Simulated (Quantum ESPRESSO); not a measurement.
# BAs (F-43m): from the cell to the phonon bands, part 2 of 3

How does BAs (F-43m) vibrate, and is this structure a minimum?

Quantum ESPRESSO 7.5; DFT LDA, scalar-relativistic, plane waves, GBRV ultrasoft pseudopotentials.

So far. Step 2 (A first look): A gap of 1.2 eV opens on this mesh, so the crystal is taken as an insulator; the start stands at -2.5 GPa. Step 4 (Self-consistent run for the response): The cell stands at -0.0060 GPa, close enough for phonons. The relaxed cell has a = 4.748 Å (conventional setting).

### Step 5. Phonons on a q mesh

Linear response treats each wavevector in the unit cell, with no supercell; the 4×4×4 mesh fixes the range of the force constants to be had.

ph.in reads:

```
phonons
 &inputph
    prefix='x',
    outdir='./tmp',
    fildyn='x.dyn',
    tr2_ph=1.0d-18,
    epsil=.true.,
    ldisp=.true.,
    nq1=4,
    nq2=4,
    nq3=4,
 /
```

Started as:

```sh
> OMP_NUM_THREADS=1 mpirun -n 2 ph.x -nk 2 -in ph.in > ph.out
```

Numbers of over 12 decimals in the logs are rounded to 6 here.

What it wrote:

```text
[banners, grids, parts of the stress and lines that vanish by symmetry left out]
[banner, memory and clock lines left out]
Program PHONON v.7.5

[...]
Exchange-correlation= PZ
                           (   1   1   0   0   0   0   0)
[...]
(   8 q-points):
[...]
kinetic-energy cut-off    =      40.0000  Ry
     charge density cut-off    =     240.0000  Ry
     convergence threshold     =      1.0E-18
[...]
Exchange-correlation= PZ
                           (   1   1   0   0   0   0   0)
[...]
q = (   0.0000000   0.0000000   0.0000000 )
     25 Sym.Ops. (with q -> -q+G )
     G cutoff =  244.7140  (  11311 G-vectors)     FFT grid: ( 32, 32, 32)
     G cutoff =  163.1426  (   6183 G-vectors)  smooth grid: ( 25, 25, 25)
     number of k points=    29
[...]
Mode symmetry, T_d (-43m)  point group:
[...]
Dielectric constant
[...]
End of electric fields calculation
          Dielectric constant in cartesian axis
          (      10.086218703      -0.000000000      -0.000000000 )
          (      -0.000000000      10.086218703       0.000000000 )
          (      -0.000000000       0.000000000      10.086218703 )
          Effective charges (d Force / dE) in cartesian axis without acoustic sum rule applied (asr)
           atom    1  B     Mean Z*:       -0.56853
      Ex  (       -0.56853        0.00000        0.00000 )
      Ey  (       -0.00000       -0.56853       -0.00000 )
      Ez  (        0.00000        0.00000       -0.56853 )
           atom    2  As    Mean Z*:        0.48262
      Ex  (        0.48262        0.00000        0.00000 )
      Ey  (        0.00000        0.48262       -0.00000 )
      Ez  (        0.00000       -0.00000        0.48262 )
          Effective charges Sum: Mean:       -0.08591
[...]
Effective charges (d Force / dE) in cartesian axis with asr applied:
           atom    1  B     Mean Z*:       -0.52558
[...]
atom    2  As    Mean Z*:        0.52558
[...]
Representation #   1 modes #   1   2   3
[...]
End of self-consistent calculation
     Convergence has been achieved
     Representation #   2 modes #   4   5   6
[...]
End of self-consistent calculation
     Convergence has been achieved
[...]
Dielectric constant in cartesian axis
          (      10.086218703      -0.000000000      -0.000000000 )
          (      -0.000000000      10.086218703       0.000000000 )
          (      -0.000000000       0.000000000      10.086218703 )
          Effective charges (d Force / dE) in cartesian axis without acoustic sum rule applied (asr)
           atom    1  B     Mean Z*:       -0.56853
      Ex  (       -0.56853        0.00000        0.00000 )
      Ey  (       -0.00000       -0.56853       -0.00000 )
      Ez  (        0.00000        0.00000       -0.56853 )
           atom    2  As    Mean Z*:        0.48262
      Ex  (        0.48262        0.00000        0.00000 )
      Ey  (        0.00000        0.48262       -0.00000 )
      Ez  (        0.00000       -0.00000        0.48262 )
          Effective charges Sum: Mean:       -0.08591
[...]
Effective charges (d Force / dE) in cartesian axis with asr applied:
           atom    1  B     Mean Z*:       -0.52558
[...]
atom    2  As    Mean Z*:        0.52558
[...]
Effective charges (d P / du) in cartesian axis
[...]
q = (    0.000000000   0.000000000   0.000000000 )
[...]
freq (    1) =      -0.249128 [THz] =      -8.310015 [cm-1]
     freq (    2) =      -0.249128 [THz] =      -8.310015 [cm-1]
     freq (    3) =      -0.249128 [THz] =      -8.310015 [cm-1]
     freq (    4) =      21.048117 [THz] =     702.089626 [cm-1]
     freq (    5) =      21.048117 [THz] =     702.089626 [cm-1]
     freq (    6) =      21.048117 [THz] =     702.089626 [cm-1]
[...]
Mode symmetry, T_d (-43m)  point group:
     freq (   1-   3) =         -8.3  [cm-1]   --> T_2  G_15 P_4   I+R
     freq (   4-   6) =        702.1  [cm-1]   --> T_2  G_15 P_4   I+R
[...]
Mode symmetry, C_3v (3m)   point group:
[...]
Representation #   1 mode #   1
[...]
End of self-consistent calculation
     Convergence has been achieved
     Representation #   2 mode #   2
[...]
End of self-consistent calculation
     Convergence has been achieved
     Representation #   3 modes #   3   4
[...]
Convergence has been achieved
     Representation #   4 modes #   5   6
[...]
Convergence has been achieved
[...]
q = (   -0.176776695   0.176776695  -0.176776695 )
[...]
freq (    1) =       3.330094 [THz] =     111.079968 [cm-1]
     freq (    2) =       3.330094 [THz] =     111.079968 [cm-1]
     freq (    3) =       6.676297 [THz] =     222.697297 [cm-1]
     freq (    4) =      20.537682 [THz] =     685.063315 [cm-1]
     freq (    5) =      20.537682 [THz] =     685.063315 [cm-1]
     freq (    6) =      21.267494 [THz] =     709.407255 [cm-1]
[...]
Mode symmetry, C_3v (3m)   point group:
     freq (   1-   2) =        111.1  [cm-1]   --> E    L_3
     freq (   3-   3) =        222.7  [cm-1]   --> A_1  L_1
     freq (   4-   5) =        685.1  [cm-1]   --> E    L_3
     freq (   6-   6) =        709.4  [cm-1]   --> A_1  L_1
[...]
Mode symmetry, C_3v (3m)   point group:
[...]
Representation #   1 mode #   1
[...]
Convergence has been achieved
     Representation #   2 mode #   2
[...]
Convergence has been achieved
     Representation #   3 modes #   3   4
[...]
Convergence has been achieved
     Representation #   4 modes #   5   6
[...]
Convergence has been achieved
[...]
q = (    0.353553391  -0.353553391   0.353553391 )
[...]
freq (    1) =       4.125136 [THz] =     137.599728 [cm-1]
     freq (    2) =       4.125136 [THz] =     137.599728 [cm-1]
[...]
Mode symmetry, C_3v (3m)   point group:
     freq (   1-   2) =        137.6  [cm-1]   --> E    L_3
     freq (   3-   3) =        312.6  [cm-1]   --> A_1  L_1
     freq (   4-   5) =        678.1  [cm-1]   --> E    L_3
     freq (   6-   6) =        712.5  [cm-1]   --> A_1  L_1
[...]
Mode symmetry, C_2v (mm2)  point group:
[...]
Convergence has been achieved
[...]
Convergence has been achieved
[...]
Convergence has been achieved
[...]
Convergence has been achieved
[...]
q = (    0.000000000   0.353553391   0.000000000 )
[...]
Mode symmetry, C_2v (mm2)  point group:
     freq (   1-   1) =        150.0  [cm-1]   --> B_1  D_3  S_3
     freq (   2-   2) =        150.0  [cm-1]   --> B_2  D_4  S_4
     freq (   3-   3) =        230.8  [cm-1]   --> A_1  D_1  S_1
     freq (   4-   4) =        663.4  [cm-1]   --> B_1  D_3  S_3
     freq (   5-   5) =        663.4  [cm-1]   --> B_2  D_4  S_4
     freq (   6-   6) =        723.0  [cm-1]   --> A_1  D_1  S_1
[...]
Mode symmetry, C_s (m)     point group:
[...]
q = (    0.530330086  -0.176776695   0.530330086 )
[...]
Mode symmetry, C_s (m)     point group:
     freq (   1-   1) =        174.9  [cm-1]   --> A''
     freq (   2-   2) =        224.7  [cm-1]   --> A'
     freq (   3-   3) =        284.0  [cm-1]   --> A'
     freq (   4-   4) =        644.1  [cm-1]   --> A'
     freq (   5-   5) =        652.9  [cm-1]   --> A''
     freq (   6-   6) =        719.6  [cm-1]   --> A'
[...]
Mode symmetry, C_s (m)     point group:
[...]
q = (    0.353553391   0.000000000   0.353553391 )
[...]
Mode symmetry, C_s (m)     point group:
     freq (   1-   1) =        161.8  [cm-1]   --> A''
     freq (   2-   2) =        220.7  [cm-1]   --> A'
     freq (   3-   3) =        258.7  [cm-1]   --> A'
     freq (   4-   4) =        652.1  [cm-1]   --> A'
     freq (   5-   5) =        662.3  [cm-1]   --> A''
     freq (   6-   6) =        710.6  [cm-1]   --> A'
[...]
Mode symmetry, D_2d (-42m) point group:
[...]
Representation #   3 modes #   3   4
[...]
Convergence has been achieved
     Representation #   4 modes #   5   6
[...]
Convergence has been achieved
[...]
q = (    0.000000000  -0.707106781   0.000000000 )
[...]
freq (    5) =      19.201926 [THz] =     640.507311 [cm-1]
     freq (    6) =      22.216952 [THz] =     741.077740 [cm-1]
[...]
Mode symmetry, D_2d (-42m) point group:
     freq (   1-   2) =        190.9  [cm-1]   --> E    X_5  W_3
     freq (   3-   3) =        321.6  [cm-1]   --> A_1  X_1  W_1
     freq (   4-   5) =        640.5  [cm-1]   --> E    X_5  W_3
     freq (   6-   6) =        741.1  [cm-1]   --> B_2  X_3  W_2
[...]
Mode symmetry, S_4 (-4)    point group:
[...]
Convergence has been achieved
[...]
Convergence has been achieved
[...]
Convergence has been achieved
[...]
Convergence has been achieved
     Representation #   5 mode #   5
[...]
End of self-consistent calculation
     Convergence has been achieved
     Representation #   6 mode #   6
[...]
End of self-consistent calculation
     Convergence has been achieved
[...]
q = (   -0.353553391  -0.707106781   0.000000000 )
[...]
freq (    1) =       6.716367 [THz] =     224.033894 [cm-1]
     freq (    2) =       7.688802 [THz] =     256.470813 [cm-1]
     freq (    3) =       8.000356 [THz] =     266.863152 [cm-1]
     freq (    4) =      18.920891 [THz] =     631.132986 [cm-1]
     freq (    5) =      19.225170 [THz] =     641.282644 [cm-1]
     freq (    6) =      21.464584 [THz] =     715.981455 [cm-1]
[...]
Mode symmetry, S_4 (-4)    point group:
     freq (   1-   1) =        224.0  [cm-1]   --> E*   W_2
     freq (   2-   2) =        256.5  [cm-1]   --> B    W_3
     freq (   3-   3) =        266.9  [cm-1]   --> A    W_1
     freq (   4-   4) =        631.1  [cm-1]   --> E    W_4
     freq (   5-   5) =        641.3  [cm-1]   --> B    W_3
     freq (   6-   6) =        716.0  [cm-1]   --> E*   W_2
```

It took 20 min on 2 MPI ranks of Arm Neoverse N1, shared host; 41 min of CPU time.

This step gave:

```
miss of the charge sum rule                                        : 0.08591 e
largest acoustic frequency at the zone centre before the sum rule  : -8.31 cm⁻¹
highest optical zone-centre mode (no LO-TO term)                   : 702.1 cm⁻¹
lowest optical zone-centre mode                                    : 702.1 cm⁻¹
mean high-frequency dielectric constant                            : 10.09
largest Born charge in size (third of the trace)                   : 0.5685 e
lowest mode on the q mesh (acoustic ones at the zone centre apart) : 111.1 cm⁻¹
```

Frequencies (cm⁻¹) at each irreducible wavevector; negative means imaginary. Frequencies by wavevector:

```tsv
q (fractions)	star	mode 1	mode 2	mode 3	mode 4	mode 5	mode 6
0 0 0	1	-8.31	-8.31	-8.31	702.1	702.1	702.1
0 0 0.25	8	111.1	111.1	222.7	685.1	685.1	709.4
0 0 -0.5	4	137.6	137.6	312.6	678.1	678.1	712.5
0 0.25 0.25	6	150	150	230.8	663.4	663.4	723
0 0.25 -0.5	24	174.9	224.7	284	644.1	652.9	719.6
0 0.25 -0.25	12	161.8	220.7	258.8	652.1	662.3	710.6
0 -0.5 -0.5	3	190.9	190.9	321.6	640.5	640.5	741.1
0.25 -0.5 -0.25	6	224	256.5	266.9	631.1	641.3	716
```

Born charge (rows field, columns displacement), before the sum rule (e), principal values of the symmetric part by kind of site:

```tsv
atom	atoms with these values	low	middle	high	mean
B1	1	-0.5685	-0.5685	-0.5685	-0.5685
As2	1	0.4826	0.4826	0.4826	0.4826
```

In full for As2:

```
0.4826 0.0000 0.0000
0.0000 0.4826 0.0000
0.0000 0.0000 0.4826
```

High-frequency dielectric tensor:

```
10.09  0.00  0.00
 0.00 10.09  0.00
 0.00  0.00 10.09
```

The acoustic modes at Γ come out as far as 8.3 cm⁻¹ from zero, where they should vanish, a small numerical error; the Born charges miss their sum rule by 0.086 e, too much: mesh or cutoff is short for the field response.

### Step 6. Fourier transform to real space

The dynamical matrices of the mesh are Fourier-transformed to force constants in real space, after the long-range dipole part is taken out.

q2r.in reads:

```
 &input
    fildyn='x.dyn',
    zasr='simple',
    flfrc='x.fc',
 /
```

Started as:

```sh
> q2r.x < q2r.in > q2r.out
```

What it wrote:

```text
[banners, grids, parts of the stress and lines that vanish by symmetry left out]
[banner, memory and clock lines left out]
Program Q2R v.7.5

  reading grid info from file x.dyn0

  reading force constants from file x.dyn1
 macroscopic fields = T
  10.08622  -0.00000  -0.00000
  -0.00000  10.08622   0.00000
[...]
na=            1
[...]
na=            2
[...]
0.00000   0.48262  -0.00000
   0.00000  -0.00000   0.48262
  alpha Ewald:    1.019641
  nqs=            1
 q=   0.00000000  0.00000000  0.00000000
  reading force constants from file x.dyn2
  alpha Ewald:    1.019641
  nqs=            8
 q=  -0.17677670  0.17677670 -0.17677670
[...]
reading force constants from file x.dyn7
  alpha Ewald:    1.019641
  nqs=            3
[...]
reading force constants from file x.dyn8
  alpha Ewald:    1.019641
  nqs=            6
[...]
q=   0.00000000 -0.35355339 -0.70710678
 q=  -0.00000000  0.35355339 -0.70710678

      q-space grid ok, #points =   64

      fft-check warning: sum of imaginary terms = 6.277317E-11
```

Run time: 0.5 s. Hardware: 1 thread.

### Step 7. Interpolated phonon bands

From the force constants any wavevector is cheap; points of the mesh come back as solved, but for the sum rule and, in polar crystals, the LO-TO term at Γ; the rest is interpolation.

matdyn.in reads:

```
 &input
    asr='simple',
    flfrc='x.fc',
    flfrq='x.freq',
    flvec='x.modes',
    q_in_band_form=.true.,
    q_in_cryst_coord=.true.,
 /
8
  0.0000000   0.0000000   0.0000000  12  ! GAMMA
 -0.0000000   0.5000000   0.5000000  12  ! X
 -0.0000000   0.6250000   0.3750000   1  ! U
 -0.3750000   0.3750000  -0.0000000  12  ! K
  0.0000000   0.0000000   0.0000000  12  ! GAMMA
 -0.0000000   0.5000000  -0.0000000  12  ! L
 -0.2500000   0.5000000   0.2500000  12  ! W
 -0.0000000   0.5000000   0.5000000   1  ! X
```

Started as:

```sh
> matdyn.x -in matdyn.in > matdyn.out
```

What it wrote:

```text
[banner, memory and clock lines left out]
Program MATDYN v.7.5

 mass for atomic type   1 not given; uses mass from file x.fc
 mass for atomic type   2 not given; uses mass from file x.fc
```

Wall time 0.51 s (1 thread).

Read from the output:

| Property | Result |
| --- | --- |
| lowest frequency on the path | 0 cm⁻¹ |

Matdyn.x, sum rule simple. The phonon branches at the labelled points (cm⁻¹):

```tsv
point	branch 1	branch 2	branch 3	branch 4	branch 5	branch 6
Γ	0	0	0	702	702	706
X	191	191	322	641	641	741
U	190	245	290	630	645	725
jump to K	190	245	290	630	645	725
Γ	0	0	0	702	702	706
L	138	138	313	678	678	713
W	224	257	267	631	641	716
X	191	191	322	641	641	741
```

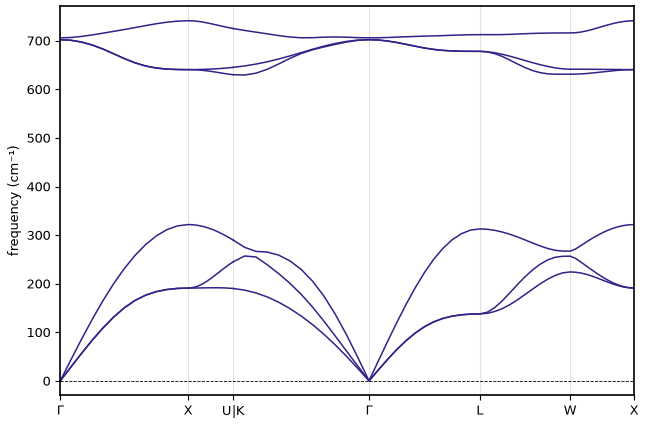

Phonon branches along the path.

All branches are real along the path.

### Step 8. Sums over the zone

Sums over the zone need many more wavevectors than were solved, so the interpolation is sampled on a dense mesh.

matdyn.in reads:

```
 &input
    asr='simple',
    flfrc='x.fc',
    dos=.true.,
    fldos='x.dos',
    nk1=16,
    nk2=16,
    nk3=16,
    deltaE=1.0,
 /
```

Started as:

```sh
> matdyn.x -in matdyn.in > matdyn.out
```

What it wrote:

```text
[banner, memory and clock lines left out]
Program MATDYN v.7.5

 mass for atomic type   1 not given; uses mass from file x.fc
 mass for atomic type   2 not given; uses mass from file x.fc
```

Wall time 11 s (1 thread).

Numbers from this step:

| Property | Result |
| --- | --- |
| share of modes beyond 3i cm⁻¹ on the dense interpolated mesh | 0 |
| zero-point energy per atom | 82.43 meV |
| heat capacity at 300 K | 16.96 J/(mol atoms K) |
| vibrational entropy at 300 K | 15.67 J/(mol atoms K) |

The phonon density of states has structure finer than the step of the table below, so its rows give means over 50 cm⁻¹, whole bins alone (the curve runs from 0 to 740 cm⁻¹). Peaks (cm⁻¹: height): total 192.0: 0.0285, 284.0: 0.0249, 644.0: 0.0515, 712.0: 0.0692; As 192.0: 0.0264, 284.0: 0.0245, 676.0: 0.00345, 712.0: 0.00335; B 644.0: 0.0485, 716.0: 0.0659.

Tetrahedra. Table of phonon density of states by wavenumber; means over each step; values in 1/cm⁻¹/cell:

```tsv
wavenumber (cm⁻¹)	total	As	B
50	5.4e-4	4.7e-4	6.6e-5
100	0.00302	0.00269	3.4e-4
150	0.0141	0.0128	0.00133
200	0.0194	0.0181	0.00136
250	0.0114	0.0110	4.8e-4
300	0.0114	0.0113	1.6e-4
350	0	0	0
400	0	0	0
450	0	0	0
500	0	0	0
550	0	0	0
600	0	0	0
650	0.0333	0.00215	0.0312
700	0.0241	0.00155	0.0226
```

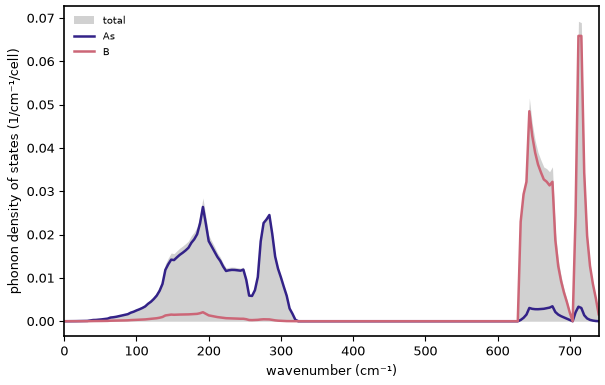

Phonon density of states, plotted against wavenumber.

Harmonic thermodynamic functions per atom, summed over the density of states scaled to three modes an atom; melting is ignored. Thermodynamic functions:

```tsv
T (K)	F_vib (meV/atom)	S (J/mol-atom/K)	C_V (J/mol-atom/K)
0	82.43	0	0
50	82.37	0.527	1.72
100	81.46	3.208	6.392
200	74.78	9.677	12.6
300	61.58	15.67	16.96
400	42.54	20.95	19.64
500	18.39	25.52	21.25
600	-10.16	29.49	22.25
700	-42.57	32.97	22.91
800	-78.38	36.06	23.35
900	-117.2	38.83	23.67
1000	-158.8	41.34	23.9
```

At 300 K the heat capacity has reached 68 % of the Dulong-Petit value.

### Step 9. Modes with the sum rule

A rigid shift of the crystal must cost nothing, but grids and finite bases break this; the acoustic sum rule is imposed before the matrix is diagonalised again. With Born charges the intensities follow, and the static dielectric tensor.

dynmat.in reads:

```
 &input
    fildyn='x.dyn1',
    asr='simple',
    fileig='dynmat.eig',
    lperm=.true.,
 /
```

Started as:

```sh
> dynmat.x -in dynmat.in > dynmat.out
```

What it wrote:

```text
[banner, memory and clock lines left out]
Program DYNMAT v.7.5

     Reading Dynamical Matrix from file x.dyn1
     ...Force constants read
     ...epsilon and Z* read
     A direction for q was not specified:TO-LO splitting will be absent

     Polarizability (A^3 units)
     multiply by 0.248217 for Clausius-Mossotti correction
        19.349626   -0.000000   -0.000000
        -0.000000   19.349626    0.000000
        -0.000000    0.000000   19.349626

     IR activities are in (D/A)^2/amu units

# mode   [cm-1]    [THz]      IR
    1     -0.00   -0.0000    0.0000
    2     -0.00   -0.0000    0.0000
    3      0.00    0.0000    0.0000
    4    702.17   21.0506    0.6746
    5    702.17   21.0506    0.6746
    6    702.17   21.0506    0.6746

Electronic dielectric permittivity tensor (relative, adimensional)
        10.086219   -0.000000   -0.000000
        -0.000000   10.086219    0.000000
        -0.000000    0.000000   10.086219

 ... with zone-center polar mode contributions
        10.195267    0.000000    0.000000
         0.000000   10.195267   -0.000000
         0.000000   -0.000000   10.195267
```

Wall time 0.48 s (1 thread).

This step gave:

- highest optical zone-centre mode (no LO-TO term): 702.2 cm⁻¹
- lowest optical zone-centre mode: 702.2 cm⁻¹
- mean static dielectric constant: 10.20

Unit eigenvectors of the mass-weighted matrix after the sum rule; no LO-TO term. Modes at Γ, with each element's share of the kinetic energy:

```tsv
mode	frequency (cm⁻¹)	symmetry	B %	As %
1	0.0	acoustic	13	87
2	0.0	acoustic	13	87
3	0.0	acoustic	13	87
4	702.2	T2	87	13
5	702.2	T2	87	13
6	702.2	T2	87	13
```

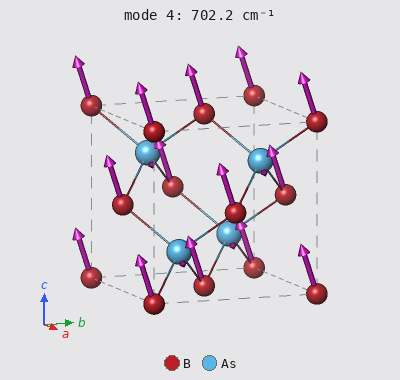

Displacement patterns of mode 4 at Γ; arrows are exaggerated. Bonds to atoms that aren't drawn are left out. Some periodic images of atoms are drawn too.

Degenerate modes summed, no LO-TO term. Infrared lines, with heights relative to the strongest:

```tsv
position (cm⁻¹)	lines merged	label	IR intensity, relative
702	3	T2	100
```

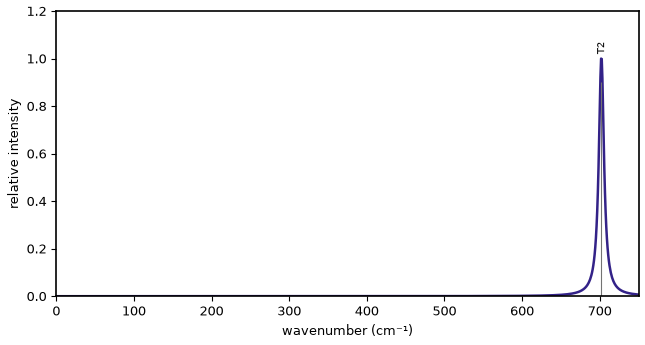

The infrared spectrum, broadened with Lorentzians of width 8 cm⁻¹; bars mark the lines.

Static dielectric tensor (ions relaxed, fixed cell):

```
10.20  0.00  0.00
 0.00 10.20  0.00
 0.00  0.00 10.20
```

The rule moves no optical mode by more than 0.1 cm⁻¹.

### Step 10. Sum rules set otherwise (asr crystal)

The rule can be imposed in more than one way; the choices should agree where the raw error is small.

dynmat.in reads:

```
 &input
    fildyn='x.dyn1',
    asr='crystal',
    fileig='dynmat.eig',
    lperm=.true.,
 /
```

Started as:

```sh
> dynmat.x -in dynmat.in > dynmat.out
```

What it wrote:

```text
[banner, memory and clock lines left out]
Program DYNMAT v.7.5

     Reading Dynamical Matrix from file x.dyn1
     ...Force constants read
     ...epsilon and Z* read
     Acoustic Sum Rule: || Z*(ASR) - Z*(orig)|| =    1.052210E-01
     Acoustic Sum Rule: ||dyn(ASR) - dyn(orig)||=    4.897813E-04
     A direction for q was not specified:TO-LO splitting will be absent

     Polarizability (A^3 units)
     multiply by 0.248217 for Clausius-Mossotti correction
        19.349626   -0.000000   -0.000000
        -0.000000   19.349626    0.000000
        -0.000000    0.000000   19.349626

     IR activities are in (D/A)^2/amu units

# mode   [cm-1]    [THz]      IR
    1     -0.00   -0.0000    0.0000
    2      0.00    0.0000    0.0000
    3      0.00    0.0000    0.0000
    4    702.06   21.0473    0.6746
    5    702.06   21.0473    0.6746
    6    702.06   21.0473    0.6746

Electronic dielectric permittivity tensor (relative, adimensional)
        10.086219   -0.000000   -0.000000
        -0.000000   10.086219    0.000000
        -0.000000    0.000000   10.086219

 ... with zone-center polar mode contributions
        10.195301    0.000000    0.000000
         0.000000   10.195301   -0.000000
         0.000000   -0.000000   10.195301
```

Run time: 0.49 s. Hardware: 1 thread.

This step gave:

```yaml
highest_optical_zone_centre_mode_no_lo_to_term: 702.1 cm⁻¹
lowest_optical_zone_centre_mode: 702.1 cm⁻¹
```

Zone-centre frequencies as printed; negative means imaginary. Modes:

```tsv
mode	frequency (cm⁻¹)
1	0
2	0
3	0
4	702.1
5	702.1
6	702.1
```

Against the first rule no mode moves by more than 0.2 cm⁻¹.

(Continued in part 3 of 3.)

[Host names and launcher messages were left out of these logs when they were recorded.]

[Logs are printed without paths, hosts, clocks, repeated set-up lines and the standing remarks that a program may print on its own settings, such as how far it seeks lower states.]

[Hosts, paths, dates, database ids (printed as entryN), source tags and the programs' standing remarks are cut or masked in the printed files.]
